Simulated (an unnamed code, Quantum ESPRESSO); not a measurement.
**Quantum ESPRESSO and the unnamed code on the carriers of SrCl2**

How far can the band-edge numbers of SrCl2 be trusted? Compute them twice, with different programs.

Main program and level: Quantum ESPRESSO 7.5 and the unnamed code; DFT LDA, scalar-relativistic, plane waves, GBRV ultrasoft pseudopotentials, in the first sound run; inputs show where later runs differ.

### Step 1. The structure

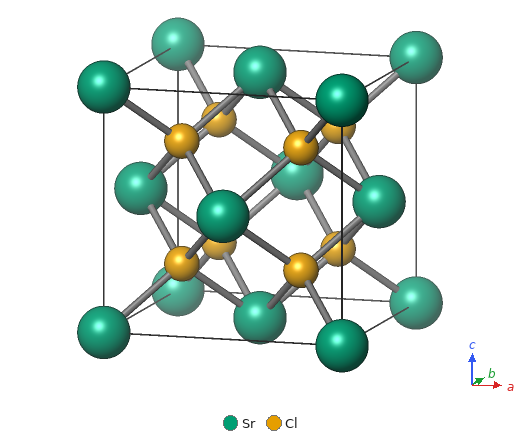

The cell as given, slightly off an axis (strontium teal, chlorine orange). This picture shows the conventional cell, with its axes. Some periodic images of atoms are drawn too.

### Step 2. Ground state, Quantum ESPRESSO

The self-consistent density of the unstrained cell, on which its band runs build.

scf.in

```
 &control
    calculation='scf',
    prefix='x',
    outdir='./tmp',
    pseudo_dir='./pseudo',
    tprnfor=.true.,
    tstress=.true.,
 /
 &system
    ibrav=0,
    nat=3,
    ntyp=2,
    ecutwfc=40.0,
    ecutrho=240.0,
    occupations='fixed',
    nbnd=14,
 /
 &electrons
    conv_thr=1.0d-12,
    mixing_beta=0.7,
    electron_maxstep=100,
 /
ATOMIC_SPECIES
 Sr     87.6200  Sr.upf
 Cl     35.4500  Cl.upf
CELL_PARAMETERS angstrom
     0.000000000    3.399473375    3.399473375
     3.399473375    0.000000000    3.399473375
     3.399473375    3.399473375    0.000000000
ATOMIC_POSITIONS crystal
 Sr     0.000000000   0.000000000   0.000000000
 Cl     0.250000000   0.250000000   0.250000000
 Cl     0.750000000   0.750000000   0.750000000
K_POINTS automatic
 6 6 6 0 0 0
```

The run is started by

```sh
> OMP_NUM_THREADS=1 mpirun -n 4 pw.x -nk 4 -in scf.in > scf.out
```

Log:

```text
Program PWSCF v.7.5

     This program is part of the open-source Quantum ESPRESSO suite
     for quantum simulation of materials; please cite
         "P. Giannozzi et al., J. Phys.:Condens. Matter 21 395502 (2009);
         "P. Giannozzi et al., J. Phys.:Condens. Matter 29 465901 (2017);
         "P. Giannozzi et al., J. Chem. Phys. 152 154105 (2020);
     in publications or presentations arising from this work. More details at

     Message from routine setup:
     using ibrav=0 with symmetry is DISCOURAGED, use correct ibrav instead

     G-vector sticks info
     --------------------
     sticks:   dense  smooth     PW     G-vecs:    dense   smooth      PW
     Sum        1369     913    271                33319    18149    2975

     Using Slab Decomposition

     bravais-lattice index     =            0
     lattice parameter (alat)  =       9.0850  a.u.
     unit-cell volume          =     530.2266 (a.u.)^3
     number of atoms/cell      =            3
     number of atomic types    =            2
     number of electrons       =        24.00
     number of Kohn-Sham states=           14
     kinetic-energy cutoff     =      40.0000  Ry
     charge density cutoff     =     240.0000  Ry
     scf convergence threshold =      1.0E-12
     mixing beta               =       0.7000
     number of iterations used =            8  plain     mixing
     Exchange-correlation=  SLA  PZ   NOGX NOGC
                           (   1   1   0   0   0   0   0)

     celldm(1)=   9.085012  celldm(2)=   0.000000  celldm(3)=   0.000000
     celldm(4)=   0.000000  celldm(5)=   0.000000  celldm(6)=   0.000000

     crystal axes: (cart. coord. in units of alat)
               a(1) = (   0.000000   0.707107   0.707107 )
               a(2) = (   0.707107   0.000000   0.707107 )
               a(3) = (   0.707107   0.707107   0.000000 )

     reciprocal axes: (cart. coord. in units 2 pi/alat)
               b(1) = ( -0.707107  0.707107  0.707107 )
               b(2) = (  0.707107 -0.707107  0.707107 )
               b(3) = (  0.707107  0.707107 -0.707107 )

     PseudoPot. # 1 for Sr read from file:
     ./pseudo/Sr.upf
     Pseudo is Ultrasoft + core correction, Zval = 10.0
     Using radial grid of  883 points,  6 beta functions with:
                l(1) =   0
                l(2) =   0
                l(3) =   1
                l(4) =   1
                l(5) =   2
                l(6) =   2
     Q(r) pseudized with  6 coefficients,  rinner =    1.400   1.400   1.400
                                                       1.400   1.400

     PseudoPot. # 2 for Cl read from file:
     ./pseudo/Cl.upf
     Pseudo is Ultrasoft + core correction, Zval =  7.0
     Using radial grid of  909 points,  6 beta functions with:
                l(1) =   0
                l(2) =   0
                l(3) =   1
                l(4) =   1
                l(5) =   2
                l(6) =   2
     Q(r) pseudized with  8 coefficients,  rinner =    1.300   1.300   1.300
                                                       1.300   1.300

     atomic species   valence    mass     pseudopotential
     Sr               10.00    87.62000     Sr( 1.00)
     Cl                7.00    35.45000     Cl( 1.00)

     48 Sym. Ops., with inversion, found

   Cartesian axes

     site n.     atom                  positions (alat units)
         1        Sr     tau(   1) = (   0.0000000   0.0000000   0.0000000  )
         2        Cl     tau(   2) = (   0.3535534   0.3535534   0.3535534  )
         3        Cl     tau(   3) = (   1.0606602   1.0606602   1.0606602  )

     number of k points=    16
                       cart. coord. in units 2pi/alat
        k(    1) = (   0.0000000   0.0000000   0.0000000), wk =   0.0092593
        k(    2) = (   0.1178511   0.1178511  -0.1178511), wk =   0.0740741
        k(    3) = (   0.2357023   0.2357023  -0.2357023), wk =   0.0740741
        k(    4) = (  -0.3535534  -0.3535534   0.3535534), wk =   0.0370370
        k(    5) = (   0.2357023   0.0000000  -0.0000000), wk =   0.0555556
        k(    6) = (   0.3535534   0.1178511  -0.1178511), wk =   0.2222222
        k(    7) = (  -0.2357023  -0.4714045   0.4714045), wk =   0.2222222
        k(    8) = (  -0.1178511  -0.3535534   0.3535534), wk =   0.2222222
        k(    9) = (   0.0000000  -0.2357023   0.2357023), wk =   0.1111111
        k(   10) = (   0.4714045   0.0000000  -0.0000000), wk =   0.0555556
        k(   11) = (  -0.1178511  -0.5892557   0.5892557), wk =   0.2222222
        k(   12) = (  -0.0000000  -0.4714045   0.4714045), wk =   0.1111111
        k(   13) = (  -0.7071068   0.0000000   0.0000000), wk =   0.0277778
        k(   14) = (  -0.2357023  -0.4714045   0.7071068), wk =   0.2222222
        k(   15) = (  -0.1178511  -0.3535534   0.5892557), wk =   0.2222222
        k(   16) = (  -0.7071068   0.2357023   0.0000000), wk =   0.1111111

     Dense  grid:    33319 G-vectors     FFT dimensions: (  45,  45,  45)

     Smooth grid:    18149 G-vectors     FFT dimensions: (  40,  40,  40)

     Check: negative core charge=   -0.000003

     Initial potential from superposition of free atoms

     starting charge      23.9729, renormalised to      24.0000

     negative rho (up, down):  9.203E-02 0.000E+00
     Starting wfcs are   21 randomized atomic wfcs

     per-process dynamical memory:    46.9 Mb

     Self-consistent Calculation

     iteration #  1     ecut=    40.00 Ry     beta= 0.70
     Davidson diagonalization with overlap
     ethr =  1.00E-02,  avg # of iterations =  3.6

     Threshold (ethr) on eigenvalues was too large:
     Diagonalizing with lowered threshold

     Davidson diagonalization with overlap
     ethr =  5.15E-04,  avg # of iterations =  1.5

     negative rho (up, down):  9.388E-02 0.000E+00

     total energy              =    -137.30553502 Ry
     estimated scf accuracy    <       0.11680697 Ry

     iteration #  2     ecut=    40.00 Ry     beta= 0.70
     Davidson diagonalization with overlap
     ethr =  4.87E-04,  avg # of iterations =  3.2

     negative rho (up, down):  9.367E-02 0.000E+00

     total energy              =    -137.34181834 Ry
     estimated scf accuracy    <       0.02844079 Ry

     iteration #  3     ecut=    40.00 Ry     beta= 0.70
     Davidson diagonalization with overlap
     ethr =  1.19E-04,  avg # of iterations =  2.2

     negative rho (up, down):  9.384E-02 0.000E+00

     total energy              =    -137.34648187 Ry
     estimated scf accuracy    <       0.00057000 Ry

     iteration #  4     ecut=    40.00 Ry     beta= 0.70
     Davidson diagonalization with overlap
     ethr =  2.38E-06,  avg # of iterations =  7.4

     negative rho (up, down):  9.379E-02 0.000E+00

     total energy              =    -137.34667018 Ry
     estimated scf accuracy    <       0.00015037 Ry

     iteration #  5     ecut=    40.00 Ry     beta= 0.70
     Davidson diagonalization with overlap
     ethr =  6.27E-07,  avg # of iterations =  3.1

     negative rho (up, down):  9.377E-02 0.000E+00

     total energy              =    -137.34668509 Ry
     estimated scf accuracy    <       0.00000911 Ry

     iteration #  6     ecut=    40.00 Ry     beta= 0.70
     Davidson diagonalization with overlap
     ethr =  3.79E-08,  avg # of iterations =  3.8

     negative rho (up, down):  9.376E-02 0.000E+00

     total energy              =    -137.34669056 Ry
     estimated scf accuracy    <       0.00000147 Ry

     iteration #  7     ecut=    40.00 Ry     beta= 0.70
     Davidson diagonalization with overlap
     ethr =  6.14E-09,  avg # of iterations =  3.6

     negative rho (up, down):  9.375E-02 0.000E+00

     total energy              =    -137.34669091 Ry
     estimated scf accuracy    <       0.00000009 Ry

     iteration #  8     ecut=    40.00 Ry     beta= 0.70
     Davidson diagonalization with overlap
     ethr =  3.72E-10,  avg # of iterations =  3.6

     negative rho (up, down):  9.374E-02 0.000E+00

     total energy              =    -137.34669093 Ry
     estimated scf accuracy    <       0.00000002 Ry

     iteration #  9     ecut=    40.00 Ry     beta= 0.70
     Davidson diagonalization with overlap
     ethr =  8.45E-11,  avg # of iterations =  2.7

     negative rho (up, down):  9.375E-02 0.000E+00

     total energy              =    -137.34669094 Ry
     estimated scf accuracy    <          9.5E-10 Ry

     iteration # 10     ecut=    40.00 Ry     beta= 0.70
     Davidson diagonalization with overlap
     ethr =  3.97E-12,  avg # of iterations =  3.1

     negative rho (up, down):  9.375E-02 0.000E+00

     total energy              =    -137.34669094 Ry
     estimated scf accuracy    <          3.7E-10 Ry

     iteration # 11     ecut=    40.00 Ry     beta= 0.70
     Davidson diagonalization with overlap
     ethr =  1.56E-12,  avg # of iterations =  2.2

     negative rho (up, down):  9.375E-02 0.000E+00

     total energy              =    -137.34669094 Ry
     estimated scf accuracy    <          4.7E-12 Ry

     iteration # 12     ecut=    40.00 Ry     beta= 0.70
     Davidson diagonalization with overlap
     ethr =  1.00E-13,  avg # of iterations =  2.7

     negative rho (up, down):  9.375E-02 0.000E+00

     total energy              =    -137.34669094 Ry
     estimated scf accuracy    <          2.8E-12 Ry

     iteration # 13     ecut=    40.00 Ry     beta= 0.70
     Davidson diagonalization with overlap
     ethr =  1.00E-13,  avg # of iterations =  1.0

     negative rho (up, down):  9.375E-02 0.000E+00

     total energy              =    -137.34669094 Ry
     estimated scf accuracy    <          1.8E-12 Ry

     iteration # 14     ecut=    40.00 Ry     beta= 0.70
     Davidson diagonalization with overlap
     ethr =  1.00E-13,  avg # of iterations =  1.0

     negative rho (up, down):  9.375E-02 0.000E+00

     End of self-consistent calculation

          k = 0.0000 0.0000 0.0000 (  2229 PWs)   bands (ev):

   -28.7995 -10.8704 -10.8704 -10.8704  -9.8140  -8.7629   1.2240   1.2240
     1.2240   3.3165   3.3165   3.3165   8.8671   9.4710

          k = 0.1179 0.1179-0.1179 (  2244 PWs)   bands (ev):

   -28.7982 -11.0439 -10.8760 -10.8760  -9.5677  -8.8313   1.3411   1.3411
     1.4536   2.9493   3.1379   3.1379   9.5061   9.7287

          k = 0.2357 0.2357-0.2357 (  2247 PWs)   bands (ev):

   -28.7954 -11.2682 -10.8870 -10.8870  -9.3220  -8.8273   1.6300   1.6300
     1.8862   2.3427   2.7603   2.7603  10.1081  10.3213

          k =-0.3536-0.3536 0.3536 (  2276 PWs)   bands (ev):

   -28.7940 -11.3514 -10.8925 -10.8925  -9.3300  -8.7149   1.8458   1.8458
     1.9867   2.1763   2.5146   2.5146  10.2022  10.2022

          k = 0.2357 0.0000-0.0000 (  2249 PWs)   bands (ev):

   -28.7977 -11.0840 -10.8838 -10.8838  -9.4787  -8.8650   1.2903   1.2903
     1.7307   2.4098   3.3326   3.3326   9.4734   9.8677

          k = 0.3536 0.1179-0.1179 (  2266 PWs)   bands (ev):

   -28.7954 -11.2454 -10.9245 -10.8959  -9.1947  -8.9284   1.4440   1.4500
     1.7559   2.2990   3.1256   3.1549   9.6714  10.3654

          k =-0.2357-0.4714 0.4714 (  2261 PWs)   bands (ev):

   -28.7935 -11.3150 -10.9975 -10.9003  -9.1734  -8.7856   1.3795   1.6056
     1.7408   2.7284   2.7424   2.9032   9.7631  10.3978

          k =-0.1179-0.3536 0.3536 (  2278 PWs)   bands (ev):

   -28.7940 -11.2802 -11.0093 -10.8926  -9.1597  -8.8357   1.3045   1.7896
     1.9868   2.3459   2.4441   3.2111   9.7572  10.3508

          k = 0.0000-0.2357 0.2357 (  2263 PWs)   bands (ev):

   -28.7963 -11.1733 -10.9335 -10.8804  -9.3029  -8.9040   1.2811   1.6301
     1.8962   2.3321   2.6962   3.3553   9.8030  10.0586

          k = 0.4714 0.0000-0.0000 (  2269 PWs)   bands (ev):

   -28.7940 -11.3506 -10.9104 -10.9104  -9.0558  -8.9472   1.0694   1.4671
     1.4671   2.9262   3.2876   3.2876   9.1540  11.0628

          k =-0.1179-0.5893 0.5893 (  2268 PWs)   bands (ev):

   -28.7926 -11.3760 -10.9974 -10.9159  -9.0670  -8.7974   0.7616   1.5271
     1.6241   3.0663   3.1591   3.4234   9.1464  10.8981

          k =-0.0000-0.4714 0.4714 (  2285 PWs)   bands (ev):

   -28.7926 -11.2435 -11.1637 -10.9070  -8.9936  -8.8464   0.9168   1.5168
     1.8798   2.6032   2.9601   3.4792   9.4893  10.7438

          k =-0.7071 0.0000 0.0000 (  2272 PWs)   bands (ev):

   -28.7921 -11.4498 -10.9236 -10.9236  -9.1454  -8.7024   0.5086   1.5865
     1.5865   3.2162   3.2162   3.6928   8.7934  10.7222

          k =-0.2357-0.4714 0.7071 (  2268 PWs)   bands (ev):

   -28.7935 -11.2934 -11.0316 -10.9057  -8.9759  -8.9625   1.2296   1.2962
     1.8392   2.6964   2.9012   3.3463   9.5189  10.4078

          k =-0.1179-0.3536 0.5893 (  2260 PWs)   bands (ev):

   -28.7926 -11.2545 -11.1470 -10.9131  -8.9917  -8.8480   1.0487   1.2311
     2.1855   2.3514   3.2211   3.3156   9.6303  10.5070

          k =-0.7071 0.2357 0.0000 (  2266 PWs)   bands (ev):

   -28.7921 -11.3383 -11.0801 -10.9242  -9.0092  -8.7926   0.7210   1.3085
     1.9325   2.7346   3.2851   3.6095   9.3187  10.7777

     highest occupied, lowest unoccupied level (ev):     3.6928    8.7934

!    total energy              =    -137.34669094 Ry
     estimated scf accuracy    <          2.5E-14 Ry

     The total energy is the sum of the following terms:
     one-electron contribution =     -25.73562748 Ry
     hartree contribution      =      22.01965227 Ry
     xc contribution           =     -37.18579203 Ry
     ewald contribution        =     -96.44492369 Ry

     convergence has been achieved in  14 iterations

     negative rho (up, down):  9.375E-02 0.000E+00

     Forces acting on atoms (cartesian axes, Ry/au):

     atom    1 type  1   force =    -0.00000000   -0.00000000    0.00000000
     atom    2 type  2   force =    -0.00000000   -0.00000000    0.00000000
     atom    3 type  2   force =    -0.00000000    0.00000000    0.00000000

     Total force =     0.000000     Total SCF correction =     0.000000

     Computing stress (Cartesian axis) and pressure

     negative rho (up, down):  9.375E-02 0.000E+00
          total   stress  (Ry/bohr**3)                   (kbar)     P=       -0.05
  -0.00000032  -0.00000000  -0.00000000           -0.05       -0.00       -0.00
  -0.00000000  -0.00000032  -0.00000000           -0.00       -0.05       -0.00
  -0.00000000  -0.00000000  -0.00000032           -0.00       -0.00       -0.05

     Writing all to output data dir ./tmp/x.save/ :
     XML data file, charge density, pseudopotentials, collected wavefunctions

   JOB DONE.
```

Elapsed: 11 s, on 4 MPI ranks of Arm Neoverse N1, shared host; peak memory 0.09 GiB.

Numbers from this step:

| Quantity | Value |
| --- | --- |
| free energy | -1868.6969 eV |
| energy per atom | -622.8990 eV |
| volume per atom | 26.19 Å³ |
| pressure | -0.005 GPa |
| gap on the ground-state mesh | 5.101 eV |

At this level the gap is 5.10 eV on the k-mesh of the self-consistent run, which can miss the band edges.

[end of part 1 of 4]

[Launcher and loader lines and one remark on files are left out of these logs.]

[Logs are printed without paths, hosts, clocks, repeated set-up lines and the standing remarks that a program may print on its own settings, such as how far it seeks lower states.]

[Hosts, paths, dates, database ids (printed as entryN), source tags and the programs' standing remarks are cut or masked in the printed files.]
